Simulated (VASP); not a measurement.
# Where the states of FeO lie

FeO in the tetragonal space group I4/mmm; a = 3.088 Å and c = 4.065 Å. An LDA+U calculation with U = 5 eV on Fe d in VASP (11 × 11 × 8 k-points). The cell was relaxed with LDA+U. Zero is the top of the valence band.

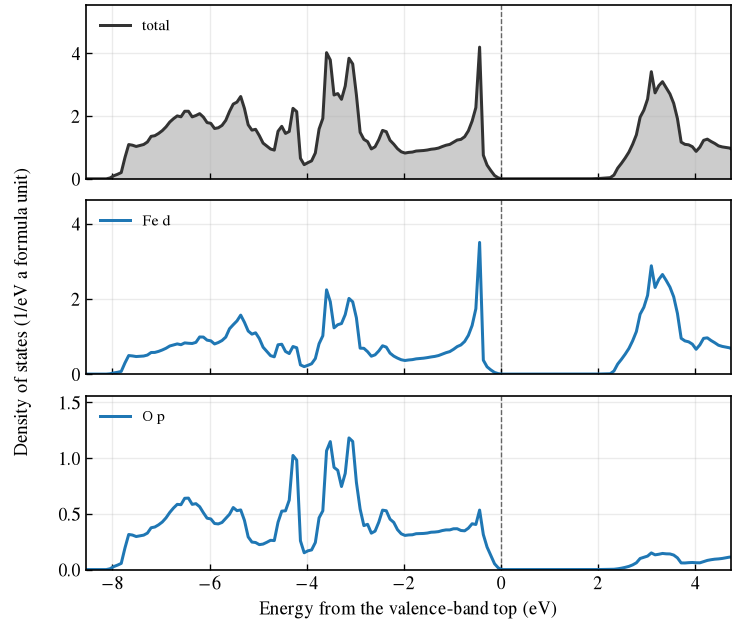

A gap of 1.74 eV parts the filled from the empty states on this mesh. A run along a band path gives 1.72 eV. From about −8.1 eV up to zero the filled states follow one another without a break and hold 12 electrons a formula unit; taken together they are a mix of Fe d (50 %) and O p (30 %). The run's other 2 electrons a formula unit lie deeper. In the first eV above the gap the states are mostly Fe d (about 80 %). How well LDA+U does for the gap depends on U; it often stays below the measured one. The moments, up to 3.8 μB an atom, cancel, and both spins have the same total. The cell that ran holds 4 atoms. Just above the gap the states are so sparse that the curve seems empty up to about 2.2 eV. The curves by orbital and the shares of the total count only what lies inside spheres round the atoms; the rest lies between them.

Cost of the run (VASP, SCF and DOS, LDA+U, spin-polarised, FeO, 4 atoms, k-mesh 11×11×8, cutoff 520 eV): 28 s of wall time on 4 MPI ranks of Intel Xeon 6975P-C (Granite Rapids), shared host.
